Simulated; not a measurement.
## Sn$_{3}$PbS$_{4}$: single-point calculation

Sn$_{3}$PbS$_{4}$ (Pm, 8 atoms in the cell), computed with DFT PBE, scalar-relativistic, plane waves, PAW, no spin polarisation.

The structure was made by a generator, so it may or may not be a known phase. Figures and captions count atoms from 1; the log counts them from 0 in places.

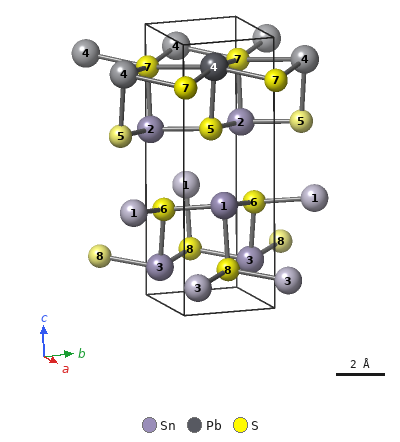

The structure as given in the input (ball-and-stick view of the cell of the calculation, seen slightly off an axis; neighbours outside the cell are drawn fainter; atoms are numbered from 1 in the order of the input). An atom can appear more than once, as a periodic image. Near neighbours in the periodic cell (some may lie outside the picture): Sn has 3 S at 2.61 to 2.70 Å; Pb has 5 S at 2.77 to 3.24 Å; S has 1 Pb at 2.77 Å and 2 Sn at 2.69 Å; S has 3 Sn at 2.61 to 2.70 Å; S has 4 Pb at 2.82 to 3.24 Å and 1 Sn at 2.63 Å.

Input:
```yaml
crystal:
  lattice:
    - [4.4073520859, 0.0, 6.64087e-05]
    - [0.0, 4.0749805197, 0.0]
    - [-0.1124754626, 0.0, 11.6206000664]
  atoms:
    - { symbol: Sn, position: [0.8667443471, 0.5, 0.3823492469] }
    - { symbol: Sn, position: [0.128176787, 0.0, 0.6209631778] }
    - { symbol: Sn, position: [0.3626587799, 0.0, 0.129941587] }
    - { symbol: Pb, position: [0.6216628034, 0.5, 0.875946984] }
    - { symbol: S, position: [0.5254298062, 0.5, 0.6399877468] }
    - { symbol: S, position: [0.4706467111, 0.0, 0.3514081327] }
    - { symbol: S, position: [0.0545081403, 0.0, 0.8453551262] }
    - { symbol: S, position: [0.9701726251, 0.5, 0.1540479986] }
basis:
  ecutwfc: 420
kpoints:
  mp_grid: { grid: [6, 8, 4] }
hamiltonian:
  xc: pbe
scf:
  occupations: { method: gaussian, width: 0.02 }
output:
  forces: false
  stress: false
  eigenvalues: true
  eigenstates:
    kpoints:
      - [-0.5, 0.0, 0.161458]
      - [-0.485970963, 0.0, 0.161099979]
      - [-0.514029037, 0.0, 0.161816021]
      - [-0.5, 0.012971066, 0.161458]
      - [-0.5, -0.012971066, 0.161458]
      - [-0.499999789, 0.0, 0.198447519]
      - [-0.500000211, 0.0, 0.124468481]
      - [-0.490079973, 0.009171929, 0.161204841]
      - [-0.509920027, -0.009171929, 0.161711159]
      - [-0.490079823, 0.0, 0.187360381]
      - [-0.509920177, 0.0, 0.135555619]
      - [-0.499999851, 0.009171929, 0.18761354]
      - [-0.500000149, -0.009171929, 0.13530246]
      - [-0.491900209, 0.007488848, 0.182607205]
      - [-0.508099791, -0.007488848, 0.140308795]
      - [0.0, 0.354167, 0.0]
      - [0.014029037, 0.354167, -0.000358021]
      - [-0.014029037, 0.354167, 0.000358021]
      - [0.0, 0.367138066, 0.0]
      - [0.0, 0.341195934, 0.0]
      - [2.11e-07, 0.354167, 0.036989519]
      - [-2.11e-07, 0.354167, -0.036989519]
      - [0.009920027, 0.363338929, -0.000253159]
      - [-0.009920027, 0.344995071, 0.000253159]
      - [0.009920177, 0.354167, 0.025902381]
      - [-0.009920177, 0.354167, -0.025902381]
      - [1.49e-07, 0.363338929, 0.02615554]
      - [-1.49e-07, 0.344995071, -0.02615554]
      - [0.008099791, 0.361655848, 0.021149205]
      - [-0.008099791, 0.346678152, -0.021149205]
    e_range: [-2.382114, 2.382114]
checkpoint:
  read: start.run
  write: ck
  compress: false
  write_wavefunctions: false
  write_every: 100000
```

Machine: 4 threads of Arm Neoverse V1, 24 GiB of memory available, shared host.

Command:
```bash
dft run input.yaml --threads 4 --pin off --max-ram 8192MiB --backend cpu --events-out ev --progress --plain --runs-dir out
```

The program's output:
```
Warning: checkpoint.read: basis.xc_grid differs: saved 2, current 1 (points along each axis for each point of the dense box; where the key is left out runs that use forces, runs that use the stress, dielectric runs by a finite field, finite-displacement phonons, runs of phonons.displacement_patterns under a GGA or a meta-GGA, phonons by method: dfpt, dielectric runs by the response, runs on support functions, runs on PAW files under a meta-GGA or a hybrid on one, runs at kind: all_electron or under a hybrid on a GGA, runs under a text's formulas of a gradient, and runs on PAW files that evaluate rPW86 or Becke's exchange or LYP's correlation can take a finer level, which can go by the root key accuracy; a number is taken as typed: the saved number, typed, holds this deck to the state's level, where the deck is accepted there); the SCF iterates at this deck's level from the saved density; a trajectory continued from that state goes on on another energy surface; basis.xc_grid: 2, typed and accepted, keeps it on the saved one
Engine: dft, aarch64-unknown-linux-gnu
Pseudopotentials: kind: paw
Pseudopotential: Sn, paw, valence charge 14, recommended cutoff 420 eV (normal), Sn.paw
Pseudopotential: Pb, paw, valence charge 14, recommended cutoff 420 eV (normal), Pb.paw
Pseudopotential: S, paw, valence charge 6, recommended cutoff 420 eV (normal), S.paw
Functional definition: PBE
  parameter kappa = 0.804
  parameter beta = 0.06672455060314922
  exchange = pbe_x(kappa = kappa, mu = beta*pi^2/3)
  correlation = pbe_c(beta = beta)
Crystal: 8 atoms, lattice volume = 208.705 Å³
Basis set: ecut = 420 eV, 4063 PW (Γ)
Bands: 48, of which v1, the nominal top of the filled ones, is band 40 counted from 1 (39 counted from 0)
Symmetry: 2 space group operations
Space group: Pm (ITA 6), of the structure as read, at distance tolerance 5.9e-5 Å
k-points: 70 of 192 (time reversal used)
Non-local potential: Sn, projectors of the file, l = 0: 2, l = 1: 2, l = 2: 2, l = 3: 2
Non-local potential: Pb, projectors of the file, l = 0: 2, l = 1: 2, l = 2: 2, l = 3: 2
Non-local potential: S, projectors of the file, l = 0: 2, l = 1: 2, l = 2: 2
PAW form: soft (Blöchl's): semilocal exchange-correlation on the pseudo side does not see the compensation charge
PAW one-centre angular grid: Sn, 590 points (default); XC on 64 Gauss nodes
PAW one-centre angular grid: Pb, 590 points (default); XC on 64 Gauss nodes
PAW one-centre angular grid: S, 110 points (default); XC on 64 Gauss nodes
Initial density: read from a saved state, or passed on in memory by an earlier SCF of this step, an earlier step, the calling program or the single point that the run made first
Initial wavefunctions: pseudopotential atomic-orbital guess
Functional: x = pbe(κ = 0.804, μ = 0.2195149727645171), c = pbe(β = 0.06672455060314922)
iter 1 solved again at ethr=4.59e-7 eV; its pass at ethr=3.10e-3 eV (dr2=3.67e-4 eV) is discarded
SCF iter   1: F=—  HF=-33591.062289 eV  |F-HF|=—  |Δ(HF+E_count)|=         —  Δρ=4.29e-6  dr2=2.63e-8  ethr=4.59e-7  ⟨swp⟩=3.1  Hψ=22563  notcnv=0
eigensolver tolerance schedule: the retry pair's looser diagonalisation over-reported the residual by 13970.44 of it (diagonalisation noise at an unbounded share of the residual, at the tolerance the schedule requests for it); recorded, not acted on — ethr = c·dr2/N_el stays at c = 1.0e-1
preconditioner: auto → Resta (q_TF=auto, 2.325 Å⁻¹)  ε∞=3.2  [insulator: Δε(μ)=0.905 eV  Ē_g=15.568 eV  σ=0.020 eV  W_gap=1.00  n_scr=48 (ndim 8)  ℏωp=23.0 eV  f_vac=0.000  D(μ)=0.00/eV (n_scr^D=0)  ε∞_Penn≈3.2]
SCF iter   2: F=—  HF=-33591.062291 eV  |F-HF|=—  |Δ(HF+E_count)|=   2.41e-6  Δρ=1.97e-6  dr2=6.71e-9  ethr=3.29e-11  ⟨swp⟩=7.2  Hψ=13632  notcnv=0
SCF iter   3: F=-33591.062291 eV  HF=-33591.062291 eV  |F-HF|=1.13e-9  |Δ(HF+E_count)|=  1.75e-10  Δρ=1.17e-6  dr2=2.36e-9  ethr=8.39e-12  ⟨swp⟩=1.0  Hψ=9799  notcnv=0
SCF 1 converged in 3 iterations: F = -33591.062291 eV  dr2 = 2.36e-9
  greatest PAW one-centre occupation: 0.992 electrons in one spin orbital (limit 2), on the Sn atom at site 0 (counted from 0), in its partial waves of l = 2
NSCF: frozen V_eff on 30 k-points
SCF converged after 3 iterations
Free energy (F): -33591.062291 eV
Harris-Foulkes:  -33591.062291 eV  (|F-HF|=1.13e-9)
Internal energy: -33591.062291 eV  (E = F + TS)
E sigma→0 (E₀):  -33591.062291 eV
Fermi energy:    7.902008 eV
--- Per-component energies (eV) ---
  E_band       = -413.338187
  E_kinetic    = 1266.620108
  E_local      = -4672.941571  (includes V_loc(G=0)·N_el)
  E_nonlocal   = 366.143959
  E_hartree    = 2400.445786
  E_xc         = -1757.277130
  E_vxc        = -769.490442  (∫ρ·V_xc dr)
  E_paw        = -25206.203538  (= ΣΔE_a)
  E_vpaw       = -1404.560989  (= ΣTr[D̂ρ^β])
  E_aug_tail   = 0.000054  (compensation charges beyond the density's cutoff)
  E_ewald      = -5987.849959
  E_smearing   = -0.000000  (= −TS)
  E_closure    = -0.000000  (closes the sum)
  Σ components = -33591.062291   (vs F -33591.062291, Δ=0.00e0)
--- Band table (eV; the first three rows and the last of 70) ---
  k-point 0: bands = ["-13.7894", "-13.7738", "-13.7721", "-13.7597", "-13.7552", "-13.7360", "-13.7274", "-13.7188", "-13.7170", "-13.7082", "-13.6075", "-13.5954", "-13.5763", "-13.5452", "-13.5409", "-9.2457", "-9.1942", "-9.1691", "-9.1534", "-9.1469", "-5.9740", "-5.6590", "-4.7923", "-4.3403", "0.0569", "1.0200", "2.1849", "2.5916", "2.9009", "4.1721", "4.2005", "4.3426", "4.5906", "4.6536", "5.2838", "5.5242", "5.7606", "6.1473", "6.7730", "6.8812", "8.5027", "10.3635", "10.4493", "10.7292", "11.3226", "11.3483", "11.6690", "12.4135"]
  k-point 1: bands = ["-13.7894", "-13.7738", "-13.7722", "-13.7597", "-13.7552", "-13.7360", "-13.7274", "-13.7188", "-13.7170", "-13.7082", "-13.6075", "-13.5954", "-13.5763", "-13.5452", "-13.5409", "-9.2457", "-9.1942", "-9.1691", "-9.1534", "-9.1469", "-5.9518", "-5.7023", "-4.7307", "-4.3810", "0.0922", "0.8788", "2.2654", "2.6671", "3.0278", "3.9747", "4.2199", "4.4242", "4.6022", "4.6524", "5.3525", "5.4690", "5.7237", "5.7991", "6.7699", "6.9126", "9.0732", "10.2130", "10.4897", "10.7744", "11.2988", "11.3903", "11.7064", "12.0299"]
  k-point 2: bands = ["-13.7894", "-13.7738", "-13.7722", "-13.7597", "-13.7552", "-13.7360", "-13.7274", "-13.7188", "-13.7170", "-13.7082", "-13.6075", "-13.5954", "-13.5763", "-13.5452", "-13.5409", "-9.2457", "-9.1942", "-9.1691", "-9.1534", "-9.1469", "-5.9208", "-5.7526", "-4.6519", "-4.4407", "0.1366", "0.7494", "2.3034", "2.7104", "3.4203", "3.5817", "4.2435", "4.5511", "4.5624", "4.6634", "5.4240", "5.4322", "5.4780", "5.6714", "6.7770", "6.9360", "9.9978", "10.1180", "10.1560", "10.6523", "11.3046", "11.5144", "11.7760", "11.7766"]
  k-point 69: bands = ["-13.7985", "-13.7857", "-13.7623", "-13.7543", "-13.7414", "-13.7351", "-13.7270", "-13.7265", "-13.7082", "-13.7071", "-13.6179", "-13.5856", "-13.5652", "-13.5549", "-13.5354", "-9.2784", "-9.1888", "-9.1736", "-9.1513", "-9.1297", "-4.7149", "-4.6458", "-4.4316", "-4.3193", "-0.0579", "0.8099", "0.8584", "1.0267", "2.9555", "3.1272", "3.1654", "3.1781", "3.8475", "3.8865", "4.0226", "4.0736", "5.7102", "5.8657", "5.9509", "5.9528", "10.1162", "10.2084", "10.3708", "10.4890", "11.7747", "11.7860", "11.9806", "12.0923"]
```

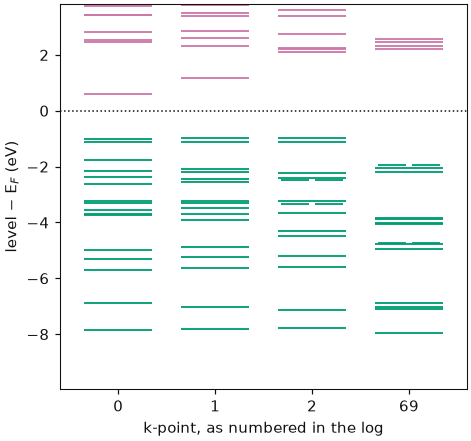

Kohn–Sham levels near the Fermi level (dotted) at the few k-points that the log prints; levels within 0.02 eV of each other stand side by side. Among these points the highest filled and lowest empty levels are 1.57 eV apart; the gap on the full mesh, 0.91 eV, has an edge at a point that isn't printed.

Summary:

- outcome: converged
- space group (tolerance 0.01 Å): Pm (6)
- electrons treated: 80
- free energy: −33591.0623 eV
- Fermi energy: 7.902 eV
- gap on the k-point mesh: 0.91 eV
- wall time: 22 s (CPU time 89 s)
- peak memory: 0.81 GiB

Spin–orbit coupling is left out, which matters for Pb.
